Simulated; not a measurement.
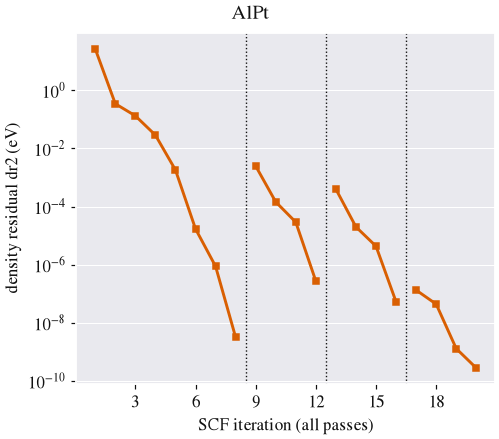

The plot shows the SCF iterations of a calculation: density residual dr2. Each stretch between dotted lines is the SCF of one geometry step of a relaxation. Pass 4 re-solves the same geometry on a plane-wave basis chosen afresh for the new cell.

AlPt (6 atoms in the cell), run with an electronic-structure code.

```
crystal:
  lattice:
    - [0.0, -3.0601336871, 3.0601336871]
    - [-3.0601336871, 3.0601336871, 0.0]
    - [-3.0601336871, -3.0601336871, -3.0601336871]
  atoms:
    - { symbol: Al, position: [0.6666666667, 0.3333333333, 0.1666666667] }
    - { symbol: Al, position: [0.3333333333, 0.6666666667, 0.8333333333] }
    - { symbol: Al, position: [0.0, 0.0, 0.5] }
    - { symbol: Pt, position: [0.0, 1.0, 0.0] }
    - { symbol: Pt, position: [0.6666666667, 0.3333333333, 0.6666666667] }
    - { symbol: Pt, position: [0.3333333333, 0.6666666667, 0.3333333333] }
basis:
  ecutwfc: 420
kpoints:
  mp_grid: { grid: [12, 12, 8] }
hamiltonian:
  xc: pbesol
  hubbard: { sites: [{ species: Pt, l: d, u_eff: -5.0 }] }
scf:
  occupations: { method: gaussian, width: 0.1 }
  max_iter: 50
output:
  forces: true
  eigenvalues: true
  stress: true
relax:
  adjacent_minimum: "off"
  f_tol: 0.015
  max_steps: 60
  cell: { stress_tol: 0.15 }
```

Command:
```bash
dft run input.yaml --threads 1 --pin off --max-ram 2560MiB --backend cpu --events-out ev --progress --plain --runs-dir out
```

> Was self-consistency reached?

It converged, after 20 iterations in all. There are 4 passes, of 8, 4, 4 and 4 iterations. In pass 1, the residual falls at every step. The first pass is the longest because it starts from scratch; later ones start from the previous geometry's density. The relaxation met its thresholds.

> Is anything amiss with this input?

The input holds a fault (an enormous or negative U). The SCF closed all the same, which doesn't make the results meaningful for the real system.

The run behind this (6 atoms in its input) took 54 s of wall time on one thread of Intel Xeon 6975P-C (Granite Rapids), with a peak memory of 0.88 GiB. The host was shared, and the program was a development build.
